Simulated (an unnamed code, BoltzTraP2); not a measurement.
## Strain and the band edges of Cu3N

What does a small strain do to the gap and valleys of Cu3N? The cell was relaxed beforehand at this level; its volume lies 1.6 % over that of the starting entry.

Method: DFT PBE, scalar-relativistic, plane waves, PAW, in the unnamed code.

The database entry behind the starting cell differs from later determinations by our own check (0.1 to 0.3 % short, probably kX units), so it need not match the best structure at ambient conditions.

## Step 1: The starting structure

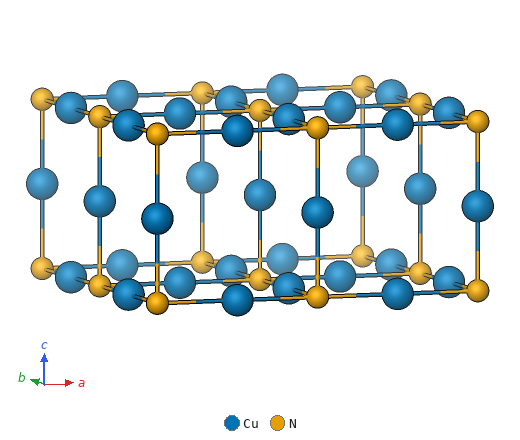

The starting structure, seen slightly off an axis (copper blue, nitrogen orange). 2×2×1 cells are drawn. Some periodic images of atoms are drawn too.

## Step 2: Tighter thresholds

The runs that follow take small differences, which need a base closer to rest than an ordinary relaxation gives.

input.yaml

```yaml
crystal:
  lattice:
    - [3.8272904701, 0.0, 0.0]
    - [0.0, 3.8272904701, 0.0]
    - [0.0, 0.0, 3.8272904701]
  atoms:
    - { symbol: Cu, position: [0.5, 0.0, 0.0] }
    - { symbol: Cu, position: [0.0, 0.5, 0.0] }
    - { symbol: Cu, position: [0.0, 0.0, 0.5] }
    - { symbol: "N", position: [0.0, 0.0, 0.0] }
kpoints:
  mp_grid: { grid: [10, 10, 10] }
hamiltonian:
  xc: pbe
scf:
  occupations: { method: gaussian, width: 0.01 }
output:
  forces: true
  stress: true
  eigenvalues: true
relax:
  adjacent_minimum: "off"
  f_tol: 0.001
  max_steps: 60
  cell: { stress_tol: 0.01 }
```

Run with:

```console
> dft run input.yaml --threads 2 --pin off --max-ram 5120MiB --backend cpu --events-out ev --progress --plain --runs-dir out
```

Numbers of over 12 decimals in the logs are rounded to 6 here.

Output:

```text
Engine: dft, aarch64-unknown-linux-gnu
Pseudopotentials: kind: paw
Pseudopotential: Cu, paw, valence charge 19, recommended cutoff 420 eV (normal), Cu.paw
Pseudopotential: N, paw, valence charge 5, recommended cutoff 420 eV (normal), N.paw
Functional definition: PBE
  parameter kappa = 0.804
  parameter beta = 0.066725
  exchange = pbe_x(kappa = kappa, mu = beta*pi^2/3)
[...]
F+E_penalty+E_count = -20258.33482318 eV   max|allowed force component| = 2.490e-28 eV/Å   (the final SCF, on the basis selected at the relaxed cell)
  cell:  # Å, volume = 56.0627 Å³
    - [3.8272904701, 0.0, 0.0]
    - [0.0, 3.8272904701, 0.0]
    - [0.0, 0.0, 3.8272904701]
  atoms:
    - { symbol: Cu, position: [0.500000, 0.0, 0.0] }
    - { symbol: Cu, position: [0.0, 0.500000, 0.0] }
    - { symbol: Cu, position: [0.0, 0.0, 0.500000] }
    - { symbol: N, position: [0.0, 0.0, 0.0] }
[key lines of the parts left out:]
SCF converged after 9 iterations
Free energy (F): -20258.334823 eV
Fermi energy:    11.110754 eV
P = ⅓ Tr σ = 0.0018 GPa (0.018 kbar)
```

It took 8.4 s on 2 threads of Arm Neoverse V2, shared host; peak memory 0.39 GiB.

Little changed from the start: no atom moved by 0.005 Å and no cell edge by 0.1 %.

Numbers from this step:

* free energy: -20258.3348 eV
* pressure: 0.001804 GPa
* energy per atom: -5064.5837 eV
* volume per atom: 14.02 Å³
* VBM k: -0.5, -0.5, -0.5
* CBM k: 0, -0.5, -0.5
* gap on the ground-state mesh: 0.2231 eV
* direct gap on the ground-state mesh: 0.7523 eV

## Step 3: Curvature at the band edges

Central differences along 13 directions give the curvature at each extremum. Two step lengths are used, which the caption names.

input.yaml, the sections that differ from step 2:

```yaml
scf:
  occupations: { method: gaussian, width: 0.01 }
  n_extra_bands: 10
output:
  eigenvalues: true
  eigenstates:
    kpoints:
      - [0.0, -0.5, -0.5]
      - [0.004873058, -0.5, -0.5]
      - [0.0, -0.495126942, -0.5]
      - [0.0, -0.5, -0.495126942]
      - [0.003445772, -0.496554228, -0.5]
      - [0.003445772, -0.503445772, -0.5]
      - [0.003445772, -0.5, -0.496554228]
      - [0.003445772, -0.5, -0.503445772]
      [... 151 more points cut here ...]
checkpoint:
  read: start.run
  write: ck
  compress: false
  write_wavefunctions: false
  write_every: 100000
# crystal, kpoints, hamiltonian: as in step 2
# relax: removed
```

Output:

```text
Warning: checkpoint.read: basis.xc_grid differs: saved 2, current 1 (points along each axis for each point of the dense box; where the key is left out runs that use forces, runs that use the stress, dielectric runs by a finite field, finite-displacement phonons, runs of phonons.displacement_patterns under a GGA or a meta-GGA, phonons by method: dfpt, dielectric runs by the response, runs on support functions, runs on [...]
[...]
--- Band table (eV; the first three rows and the last of 56) ---
  k-point 0: bands = [... 27 lower, 9.2193, 9.2193, 9.2193, 9.2675, 11.9684, 16.2130, 16.2130, 17.5522, ... 6 higher]
  k-point 1: bands = [... 27 lower, 9.2194, 9.2430, 9.2465, 9.2465, 12.0850, 15.7111, 16.2725, 17.5998, ... 6 higher]
  k-point 2: bands = [... 27 lower, 9.1714, 9.2195, 9.3284, 9.3284, 12.3454, 14.9927, 16.4565, 17.7318, ... 6 higher]
  k-point 55: bands = [... 27 lower, 9.1822, 10.9992, 10.9992, 10.9992, 11.8236, 11.8236, 11.8236, 17.1472, ... 6 higher]
[key lines of the parts left out:]
SCF converged after 2 iterations
Free energy (F): -20258.334915 eV
Fermi energy:    11.110753 eV
```

It took 9.7 s on 2 threads; peak memory 0.4 GiB; 19 s of CPU time.

Numbers from this step:

```
free energy                     : -20258.3349 eV
gap                             : 0.2231 eV
least direct gap at the extrema : 0.8244 eV
```

Principal masses from central differences at 0.008 and 0.03 1/Å; none where several bands meet, where no mass tensor could be fitted or where the gap at the point is too small for a parabola. Band extrema:

```tsv
band	point	k1	k2	k3	valleys in the zone	degeneracy	E - E_VBM (eV)	direct gap there (eV)	m1 (m_e)	m2 (m_e)	m3 (m_e)	DOS mass of one valley (m_e)	conductivity mass (m_e)	non-parabolicity (1/eV)
conduction	M	0	-0.5	-0.5	3	1	0.2231	0.8964	0.147	0.147	2.42	0.375	0.214	-
conduction	Γ	0	0	0	1	1	0.9692	2.701	0.835	0.835	0.835	0.835	0.835	-
valence	R	-0.5	-0.5	-0.5	1	3	0	0.8244	-	-	-	-	-	-
```

The refined gap is 0.223 eV, within a few meV of the value on the ground-state mesh. The valence top is threefold here, which spin–orbit coupling would split.

## Step 4: Strained cell: uniform, +0.5 %

Uniform scaling of the cell gives the volume potentials and the stiffness against it.

The cell differs from the one that the last finished run ended in (a 3.827 → 3.846 Å, b 3.827 → 3.846 Å, c 3.827 → 3.846 Å).

input.yaml

```yaml
crystal:
  lattice:
    - [3.8464269225, 0.0, 0.0]
    - [0.0, 3.8464269225, 0.0]
    - [0.0, 0.0, 3.8464269225]
  atoms:
    - { symbol: Cu, position: [0.5, 0.0, 0.0] }
    - { symbol: Cu, position: [0.0, 0.5, 0.0] }
    - { symbol: Cu, position: [0.0, 0.0, 0.5] }
    - { symbol: "N", position: [0.0, 0.0, 0.0] }
kpoints:
  mp_grid: { grid: [8, 8, 8] }
hamiltonian:
  xc: pbe
scf:
  occupations: { method: gaussian, width: 0.01 }
  n_extra_bands: 9
output:
  forces: true
  stress: true
  eigenvalues: true
  eigenstates:
    kpoints: [[0.0, 0.5, 0.5], [0.5, 0.0, 0.5], [0.5, 0.5, 0.0], [0.5, 0.5, 0.5]]
  write_potential: true
  volumetric_format: npy
```

Output:

```text
[...]
Crystal: 4 atoms, lattice volume = 56.908 Å³
Basis set: ecut = 420 eV, 1141 PW (Γ), exchange–correlation on 54×54×54 points (8 copies of the dense FFT grid, shifted against one another)
Bands: 40, of which v1, the nominal top of the filled ones, is band 31 counted from 1 (30 counted from 0)
Symmetry: 48 space group operations
[...]
k-points: 35 of 512
[...]
k-point 0: bands = [... 27 lower, 9.0062, 9.0062, 9.0062, 9.0511, 11.6759, 15.9012, 15.9012, 17.2777, ... 5 higher]
  k-point 1: bands = [... 27 lower, 9.0062, 9.0139, 9.0480, 9.0480, 11.8517, 15.2380, 15.9943, 17.3505, ... 5 higher]
  k-point 2: bands = [... 27 lower, 8.9073, 9.0064, 9.1712, 9.1712, 12.1673, 14.4448, 16.2845, 17.5409, ... 5 higher]
  k-point 34: bands = [... 27 lower, 8.9689, 10.7475, 10.7475, 10.7475, 11.6218, 11.6218, 11.6218, 16.8947, ... 5 higher]
[key lines of the parts left out:]
SCF converged after 7 iterations
Free energy (F): -20258.328969 eV
Fermi energy:    10.882630 eV
P = ⅓ Tr σ = -1.6515 GPa (-16.515 kbar)
```

The job ended after 3.1 s (2 threads; peak memory 0.35 GiB; 6 s of CPU time).

From the run's Fermi level; bands 1 to 31 are filled. Levels at the listed points:

```tsv
k1	k2	k3	band 29 (eV)	band 30 (eV)	band 31 (eV)	band 32 (eV)	band 33 (eV)	band 34 (eV)
0	0.5	0.5	-1.154	-1.154	-0.7897	0.1351	3.28	4.622
0.5	0	0.5	-1.154	-1.154	-0.7897	0.1351	3.28	4.622
0.5	0.5	0	-1.154	-1.154	-0.7897	0.1351	3.28	4.622
0.5	0.5	0.5	-0.1351	-0.1351	-0.1351	0.7391	0.7391	0.7391
```

The pressure is -1.65 GPa.

The run ends at a pressure of -1.65 GPa.

## Step 5: Strained cell: uniform, -0.5 %

The same strain reversed: the difference of the two runs gives the linear term.

The cell differs from the one that the last finished run ended in (a 3.846 → 3.808 Å, b 3.846 → 3.808 Å, c 3.846 → 3.808 Å).

Changes to input.yaml since step 4:

```diff
@@ -2,5 +2,5 @@
   lattice:
-    - [3.8464269225, 0.0, 0.0]
-    - [0.0, 3.8464269225, 0.0]
-    - [0.0, 0.0, 3.8464269225]
+    - [3.8081540177, 0.0, 0.0]
+    - [0.0, 3.8081540177, 0.0]
+    - [0.0, 0.0, 3.8081540177]
   atoms:
```

Output:

```text
[...]
Crystal: 4 atoms, lattice volume = 55.226 Å³
Basis set: ecut = 420 eV, 1045 PW (Γ), exchange–correlation on 54×54×54 points (8 copies of the dense FFT grid, shifted against one another)
Bands: 40, of which v1, the nominal top of the filled ones, is band 31 counted from 1 (30 counted from 0)
Symmetry: 48 space group operations
[...]
k-points: 35 of 512
[...]
k-point 0: bands = [... 27 lower, 9.4410, 9.4410, 9.4410, 9.4912, 12.2708, 16.5318, 16.5318, 17.8318, ... 5 higher]
  k-point 1: bands = [... 27 lower, 9.4411, 9.4522, 9.4843, 9.4843, 12.4462, 15.8147, 16.6259, 17.9071, ... 5 higher]
  k-point 2: bands = [... 27 lower, 9.3401, 9.4413, 9.6113, 9.6113, 12.7641, 14.9881, 16.9208, 18.1041, ... 5 higher]
  k-point 34: bands = [... 27 lower, 9.4034, 11.2600, 11.2600, 11.2600, 12.0298, 12.0298, 12.0298, 17.4041, ... 5 higher]
[key lines of the parts left out:]
SCF converged after 8 iterations
Free energy (F): -20258.328402 eV
Fermi energy:    11.346000 eV
P = ⅓ Tr σ = 1.8549 GPa (18.549 kbar)
```

Wall time 3.1 s (2 threads); peak memory 0.35 GiB.

From the run's Fermi level; bands 1 to 31 are filled. Levels at the listed points:

```tsv
k1	k2	k3	band 29 (eV)	band 30 (eV)	band 31 (eV)	band 32 (eV)	band 33 (eV)	band 34 (eV)
0	0.5	0.5	-1.153	-1.153	-0.7775	0.086	3.447	4.737
0.5	0	0.5	-1.153	-1.153	-0.7775	0.086	3.447	4.737
0.5	0.5	0	-1.153	-1.153	-0.7775	0.086	3.447	4.737
0.5	0.5	0.5	-0.086	-0.086	-0.086	0.6838	0.6838	0.6838
```

The pressure is 1.85 GPa.

The run ends at a pressure of 1.85 GPa.

## Step 6: Strained cell: along z, +0.5 %

A stretch along z lowers the symmetry: it can split degenerate edges and shift valleys on the z axis against those on x and y.

The cell differs from the one that the last finished run ended in (a 3.808 → 3.827 Å, b 3.808 → 3.827 Å, c 3.808 → 3.846 Å).

Changes to input.yaml since step 5:

```diff
@@ -2,5 +2,5 @@
   lattice:
-    - [3.8081540177, 0.0, 0.0]
-    - [0.0, 3.8081540177, 0.0]
-    - [0.0, 0.0, 3.8081540177]
+    - [3.8272904701, 0.0, 0.0]
+    - [0.0, 3.8272904701, 0.0]
+    - [0.0, 0.0, 3.8464269225]
   atoms:
```

Output:

```text
[...]
Crystal: 4 atoms, lattice volume = 56.343 Å³
Basis set: ecut = 420 eV, 1093 PW (Γ), exchange–correlation on 54×54×54 points (8 copies of the dense FFT grid, shifted against one another)
Bands: 40, of which v1, the nominal top of the filled ones, is band 31 counted from 1 (30 counted from 0)
Symmetry: 16 space group operations
[...]
k-points: 75 of 512
[...]
k-point 0: bands = [... 27 lower, 9.1490, 9.1494, 9.1494, 9.1959, 11.8716, 16.0681, 16.1502, 17.4175, ... 5 higher]
  k-point 1: bands = [... 27 lower, 9.1490, 9.1577, 9.1905, 9.1905, 12.0473, 15.3931, 16.2430, 17.5544, ... 5 higher]
  k-point 2: bands = [... 27 lower, 9.0481, 9.1492, 9.3108, 9.3108, 12.3686, 14.5958, 16.5327, 17.7445, ... 5 higher]
  k-point 74: bands = [... 27 lower, 9.1131, 10.9159, 10.9159, 10.9167, 11.7405, 11.7639, 11.7639, 17.0624, ... 5 higher]
[key lines of the parts left out:]
SCF converged after 8 iterations
Free energy (F): -20258.332348 eV
Fermi energy:    11.034784 eV
P = ⅓ Tr σ = -0.5370 GPa (-5.370 kbar)
```

Run time: 6.4 s. Hardware: 2 threads; peak memory 0.4 GiB.

From the run's Fermi level; bands 1 to 31 are filled. Levels at the listed points:

```tsv
k1	k2	k3	band 29 (eV)	band 30 (eV)	band 31 (eV)	band 32 (eV)	band 33 (eV)	band 34 (eV)
0	0.5	0.5	-1.159	-1.156	-0.7927	0.1183	3.352	4.636
0.5	0	0.5	-1.159	-1.156	-0.7927	0.1183	3.352	4.636
0.5	0.5	0	-1.146	-1.146	-0.771	0.1207	3.303	4.668
0.5	0.5	0.5	-0.1189	-0.1189	-0.1181	0.7057	0.7291	0.7291
```

The run ends at a pressure of -0.54 GPa.

## Step 7: Strained cell: along z, -0.5 %

The opposite sign, so that central differences cancel the even orders.

The cell differs from the one that the last finished run ended in (c 3.846 → 3.808 Å).

Changes to input.yaml since step 6:

```diff
@@ -4,3 +4,3 @@
     - [0.0, 3.8272904701, 0.0]
-    - [0.0, 0.0, 3.8464269225]
+    - [0.0, 0.0, 3.8081540177]
   atoms:
```

Output:

```text
[...]
Crystal: 4 atoms, lattice volume = 55.782 Å³
Basis set: ecut = 420 eV, 1045 PW (Γ), exchange–correlation on 54×54×54 points (8 copies of the dense FFT grid, shifted against one another)
Bands: 40, of which v1, the nominal top of the filled ones, is band 31 counted from 1 (30 counted from 0)
Symmetry: 16 space group operations
[...]
k-points: 75 of 512
[...]
k-point 0: bands = [... 27 lower, 9.2941, 9.2941, 9.2947, 9.3427, 12.0699, 16.2774, 16.3613, 17.6234, ... 5 higher]
  k-point 1: bands = [... 27 lower, 9.2947, 9.3047, 9.3381, 9.3381, 12.2453, 15.6562, 16.3717, 17.6987, ... 5 higher]
  k-point 2: bands = [... 27 lower, 9.1957, 9.2949, 9.4680, 9.4680, 12.5575, 14.8331, 16.6672, 17.8960, ... 5 higher]
  k-point 74: bands = [... 27 lower, 9.2592, 11.0865, 11.0873, 11.0873, 11.8842, 11.8842, 11.9079, 17.2323, ... 5 higher]
[key lines of the parts left out:]
SCF converged after 9 iterations
Free energy (F): -20258.332173 eV
Fermi energy:    11.188944 eV
P = ⅓ Tr σ = 0.6316 GPa (6.316 kbar)
```

Wall time 6.6 s (2 threads); peak memory 0.4 GiB.

From the run's Fermi level; bands 1 to 31 are filled. Levels at the listed points:

```tsv
k1	k2	k3	band 29 (eV)	band 30 (eV)	band 31 (eV)	band 32 (eV)	band 33 (eV)	band 34 (eV)
0	0.5	0.5	-1.15	-1.147	-0.7738	0.1039	3.375	4.683
0.5	0	0.5	-1.15	-1.147	-0.7738	0.1039	3.375	4.683
0.5	0.5	0	-1.16	-1.16	-0.7959	0.1013	3.425	4.69
0.5	0.5	0.5	-0.1024	-0.1017	-0.1017	0.6952	0.6952	0.719
```

The run ends at a pressure of 0.63 GPa.

(Continued in part 2 of 2.)

[Launcher and loader lines and one remark on files are left out of these logs.]

[Logs are printed without paths, hosts, clocks, repeated set-up lines and the standing remarks that a program may print on its own settings, such as how far it seeks lower states.]

[Hosts, paths, dates, database ids (printed as entryN), source tags and the programs' standing remarks are cut or masked in the printed files.]
